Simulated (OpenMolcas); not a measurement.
**O⁴⁺: multiconfigurational calculation**

System: O⁴⁺.
Method: state-averaged SS-CASPT2, IPEA shift 0, imaginary shift 0.05 hartree, closed shells 1s correlated, active space 2 electrons in the shells 2s 2p 3s 3p, basis ANO-R1, X2C scalar Hamiltonian, spin-orbit coupling by RASSI with atomic mean-field integrals (OpenMolcas).

**Summary**

| quantity | value |
| --- | --- |
| outcome | converged |
| lowest level | 2s² ¹S₀ |
| first excited level | 2s 2p ³P°₀, 67,773 cm⁻¹ (measured: 81,942) |
| energy of the lowest spin-free term | −68.23280 hartree |
| energy of the lowest spin-orbit level | −68.23280 hartree |
| CASPT2 correlation energy | −0.0020 hartree |
| largest spread among components of a term | 0.0 cm⁻¹ |
| lowest reference weight | 0.990 |
| hardware | 1 thread of Arm Neoverse V2, 24 GiB of memory available, shared host |
| wall time | 1.6 s |

**Notes**

The run is of multi-state type; this report uses its single-state energies. Caveats: extra active shells serve correlation only, their own levels not computed; small basis contracted for the neutral atom, rough for a high charge; only configurations of the active space are included.

**The input**
```
&GATEWAY
Coord
1

O 0.0 0.0 0.0
Basis=ANO-R1
Group=XYZ
NoMove
AngMom=0.0 0.0 0.0
AMFI
&SEWARD
&RASSCF
FileOrb=start.orb
Symmetry=1
Spin=3
nActEl=2 0 0
Inactive=1 0
Ras2=1 3
CIRoot=3 3 1
SDav=3
CIMx=300
Iter=120 100
PrWF=0.3
OrbListing=Nothing
MaxOrb=0
Atom
>>> COPY $Project.JobIph JOBPRE
&RASSCF
FileOrb=start.orb
Symmetry=1
Spin=3
nActEl=2 0 0
Inactive=1 0
Ras2=2 6
CIRoot=3 3 1
SDav=16
CIMx=300
Iter=120 100
PrWF=0.3
OrbListing=Nothing
MaxOrb=0
Atom
>>> COPY $Project.JobIph JOB001
&RASSCF
FileOrb=start.orb
Symmetry=1
Spin=1
nActEl=2 0 0
Inactive=1 0
Ras2=2 6
CIRoot=19 19 1
SDav=24
CIMx=300
Iter=120 100
PrWF=0.3
OrbListing=Nothing
MaxOrb=0
Atom
CIOnly
>>> COPY $Project.JobIph JOB002
&RASSCF
FileOrb=start.orb
Symmetry=2
Spin=3
nActEl=2 0 0
Inactive=1 0
Ras2=2 6
CIRoot=3 3 1
SDav=12
CIMx=300
Iter=120 100
PrWF=0.3
OrbListing=Nothing
MaxOrb=0
Atom
>>> COPY $Project.JobIph JOB003
&RASSCF
FileOrb=start.orb
Symmetry=2
Spin=1
nActEl=2 0 0
Inactive=1 0
Ras2=2 6
CIRoot=12 12 1
SDav=12
CIMx=300
Iter=120 100
PrWF=0.3
OrbListing=Nothing
MaxOrb=0
Atom
CIOnly
>>> COPY $Project.JobIph JOB004
&RASSI
NrOfJobIphs=4 3 6 3 3
1 2 3
1 2 3 4 5 6
1 2 3
1 2 3
IphNames
JOB001
JOB002
JOB003
JOB004
EJob
SpinOrbit
DIPRint=1.0
SOCoupling=1000.0
Subsets=2
MEES
Property=10
'ANGMOM' 1 'ANGMOM' 2 'ANGMOM' 3 'MLTPL  1' 1 'MLTPL  1' 2 'MLTPL  1' 3
'AMFI' 1 'AMFI' 2 'AMFI' 3 'MLTPL  2' 6
SOProperty=3
'ANGMOM' 1 'ANGMOM' 2 'ANGMOM' 3
>>> COPY JOB001 $Project.JobIph
&CASPT2
Multistate=3 1 2 3
Frozen=0 0
IPEA=0.0
Imaginary=0.05
MaxIter=60
WThr=0.0 0.3 0.05
PrWF=0.5
NoMix
>>> COPY JOB002 $Project.JobIph
&CASPT2
Multistate=6 1 2 3 4 5 6
Frozen=0 0
IPEA=0.0
Imaginary=0.05
MaxIter=60
WThr=0.0 0.3 0.05
PrWF=0.5
NoMix
>>> COPY JOB003 $Project.JobIph
&CASPT2
Multistate=3 1 2 3
Frozen=0 0
IPEA=0.0
Imaginary=0.05
MaxIter=60
WThr=0.0 0.3 0.05
PrWF=0.5
NoMix
>>> COPY JOB004 $Project.JobIph
&CASPT2
Multistate=3 1 2 3
Frozen=0 0
IPEA=0.0
Imaginary=0.05
MaxIter=60
WThr=0.0 0.3 0.05
PrWF=0.5
NoMix
```

The file start.orb holds starting orbitals from an earlier step. A driver script formed the levels outside the program, from RASSI's spin-orbit matrix and the CASPT2 energies (for multi-state variants, the effective Hamiltonian), averaged over the components of each term or state. The log and the time are those of the CASPT2 step.

Command:
```bash
OMP_NUM_THREADS=1 MOLCAS_MEM=2252 MOLCAS_PROJECT=a pymolcas a.inp > a.log  # once for each step of the input, in one work folder
```

**Log (extracts)**
```
--- CASPT2 ---
Orbital specifications:
      -----------------------

      Symmetry species                           1   2
                                                ag  au
      Frozen orbitals                            0   0
      Inactive orbitals                          1   0
      Active orbitals                            2   6
      Secondary orbitals                         5   0
      Deleted orbitals                           0   0
      Number of basis functions                  8   6
Type of calculation                        MS-CASPT2
      Fock operator                              state-specific
      IPEA shift                                 0.00
      Real shift                                 0.00
      Imaginary shift                            0.05
      The input orbitals will be transformed to quasi-canonical
Reference energy:         -67.3915850683
      E2 (Non-variational):      -0.0058711256
      Shift correction:          -0.0000003119
      E2 (Variational):          -0.0058714375
      Total energy:             -67.3974565058
      Residual norm:              0.0000000116
      Reference weight:           0.99923
      Contributions to the CASPT2 correlation energy
      Active & Virtual Only:         -0.0040063149
      One Inactive Excited:          -0.0014825399
      Two Inactive Excited:          -0.0003822707
Reference energy:         -67.3915850683
      E2 (Non-variational):      -0.0058711256
      Shift correction:          -0.0000003119
      E2 (Variational):          -0.0058714375
      Total energy:             -67.3974565058
      Residual norm:              0.0000000116
      Reference weight:           0.99923
      Contributions to the CASPT2 correlation energy
      Active & Virtual Only:         -0.0040063149
      One Inactive Excited:          -0.0014825399
      Two Inactive Excited:          -0.0003822707
::    CASPT2 Root  1     Total energy:    -67.39745651
::    CASPT2 Root  2     Total energy:    -67.39745651
::    CASPT2 Root  3     Total energy:    -67.39745651
::    MS-CASPT2 Root  1     Total energy:    -67.39745651
::    MS-CASPT2 Root  2     Total energy:    -67.39745651
::    MS-CASPT2 Root  3     Total energy:    -67.39745651
--- CASPT2 ---
Orbital specifications:
      -----------------------

      Symmetry species                           1   2
                                                ag  au
      Frozen orbitals                            0   0
      Inactive orbitals                          1   0
      Active orbitals                            2   6
      Secondary orbitals                         5   0
      Deleted orbitals                           0   0
      Number of basis functions                  8   6
Type of calculation                        MS-CASPT2
      Fock operator                              state-specific
      IPEA shift                                 0.00
      Real shift                                 0.00
      Imaginary shift                            0.05
      The input orbitals will be transformed to quasi-canonical
Reference energy:         -68.2308256559
      E2 (Non-variational):      -0.0019779153
      Shift correction:          -0.0000000379
      E2 (Variational):          -0.0019779533
      Total energy:             -68.2328036091
      Residual norm:              0.0000000313
      Reference weight:           0.99986
      Contributions to the CASPT2 correlation energy
      Active & Virtual Only:         -0.0007053535
      One Inactive Excited:          -0.0009466355
      Two Inactive Excited:          -0.0003259263
Reference energy:         -67.2759249212
      E2 (Non-variational):      -0.0298924623
      Shift correction:          -0.0000087650
      E2 (Variational):          -0.0299012273
      Total energy:             -67.3058261485
      Residual norm:              0.0000004841
      Reference weight:           0.99027
      Contributions to the CASPT2 correlation energy
      Active & Virtual Only:         -0.0285380733
      One Inactive Excited:          -0.0009700130
      Two Inactive Excited:          -0.0003843760
::    CASPT2 Root  1     Total energy:    -68.23280361
::    CASPT2 Root  2     Total energy:    -67.30582615
::    CASPT2 Root  3     Total energy:    -67.30582615
::    CASPT2 Root  4     Total energy:    -67.30582615
::    CASPT2 Root  5     Total energy:    -67.30582615
::    CASPT2 Root  6     Total energy:    -67.30582615
::    MS-CASPT2 Root  1     Total energy:    -68.23280361
::    MS-CASPT2 Root  2     Total energy:    -67.30582622
::    MS-CASPT2 Root  3     Total energy:    -67.30582617
::    MS-CASPT2 Root  4     Total energy:    -67.30582614
::    MS-CASPT2 Root  5     Total energy:    -67.30582613
::    MS-CASPT2 Root  6     Total energy:    -67.30582608
--- CASPT2 ---
Orbital specifications:
      -----------------------

      Symmetry species                           1   2
                                                ag  au
      Frozen orbitals                            0   0
      Inactive orbitals                          1   0
      Active orbitals                            2   6
      Secondary orbitals                         5   0
      Deleted orbitals                           0   0
      Number of basis functions                  8   6
Type of calculation                        MS-CASPT2
      Fock operator                              state-specific
      IPEA shift                                 0.00
      Real shift                                 0.00
      Imaginary shift                            0.05
      The input orbitals will be transformed to quasi-canonical
Reference energy:         -67.9174921307
      E2 (Non-variational):      -0.0053307903
      Shift correction:          -0.0000008290
      E2 (Variational):          -0.0053316193
      Total energy:             -67.9228237501
      Residual norm:              0.0000009179
      Reference weight:           0.99879
      Contributions to the CASPT2 correlation energy
      Active & Virtual Only:         -0.0042469517
      One Inactive Excited:          -0.0007740093
      Two Inactive Excited:          -0.0003098293
Reference energy:         -67.9174921307
      E2 (Non-variational):      -0.0053307903
      Shift correction:          -0.0000008290
      E2 (Variational):          -0.0053316193
      Total energy:             -67.9228237501
      Residual norm:              0.0000009179
      Reference weight:           0.99879
      Contributions to the CASPT2 correlation energy
      Active & Virtual Only:         -0.0042469517
      One Inactive Excited:          -0.0007740093
      Two Inactive Excited:          -0.0003098293
::    CASPT2 Root  1     Total energy:    -67.92282375
::    CASPT2 Root  2     Total energy:    -67.92282375
::    CASPT2 Root  3     Total energy:    -67.92282375
::    MS-CASPT2 Root  1     Total energy:    -67.92282375
::    MS-CASPT2 Root  2     Total energy:    -67.92282375
::    MS-CASPT2 Root  3     Total energy:    -67.92282375
--- CASPT2 ---
Orbital specifications:
      -----------------------

      Symmetry species                           1   2
                                                ag  au
      Frozen orbitals                            0   0
      Inactive orbitals                          1   0
      Active orbitals                            2   6
      Secondary orbitals                         5   0
      Deleted orbitals                           0   0
      Number of basis functions                  8   6
Type of calculation                        MS-CASPT2
      Fock operator                              state-specific
      IPEA shift                                 0.00
      Real shift                                 0.00
      Imaginary shift                            0.05
      The input orbitals will be transformed to quasi-canonical
Reference energy:         -67.5512444028
      E2 (Non-variational):      -0.0341805720
      Shift correction:          -0.0000061374
      E2 (Variational):          -0.0341867094
      Total energy:             -67.5854311122
      Residual norm:              0.0000000033
      Reference weight:           0.99112
      Contributions to the CASPT2 correlation energy
      Active & Virtual Only:         -0.0322568767
      One Inactive Excited:          -0.0016129862
      Two Inactive Excited:          -0.0003107090
Reference energy:         -67.5512444028
      E2 (Non-variational):      -0.0341805720
      Shift correction:          -0.0000061374
      E2 (Variational):          -0.0341867094
      Total energy:             -67.5854311122
      Residual norm:              0.0000000033
      Reference weight:           0.99112
      Contributions to the CASPT2 correlation energy
      Active & Virtual Only:         -0.0322568767
      One Inactive Excited:          -0.0016129862
      Two Inactive Excited:          -0.0003107090
::    CASPT2 Root  1     Total energy:    -67.58543111
::    CASPT2 Root  2     Total energy:    -67.58543111
::    CASPT2 Root  3     Total energy:    -67.58543111
::    MS-CASPT2 Root  1     Total energy:    -67.58543111
::    MS-CASPT2 Root  2     Total energy:    -67.58543111
::    MS-CASPT2 Root  3     Total energy:    -67.58543111
```

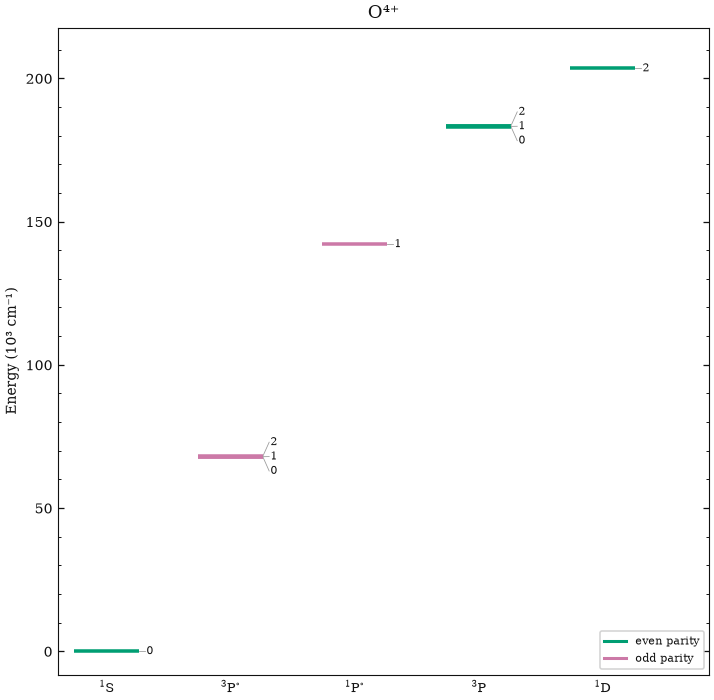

*Level diagram of O V (O⁴⁺).*

The lowest level is 2s² ¹S₀. The first excited level, 2s 2p ³P°₀, lies at 67,800 cm⁻¹. It is also the lowest level of opposite parity. The leading LS term holds 100 % of a level on average.

| Configuration | Level | E (cm⁻¹) |
| --- | --- | --- |
| 2s² | ¹S₀ | 0 |
| 2s 2p | ³P°₀ | 67,770 |
| 2s 2p | ³P°₁ | 67,900 |
| 2s 2p | ³P°₂ | 68,160 |
| 2s 2p | ¹P°₁ | 142,100 |
| 2p² | ³P₀ | 183,100 |
| 2p² | ³P₁ | 183,200 |
| 2p² | ³P₂ | 183,500 |
| 2p² | ¹D₂ | 203,400 |
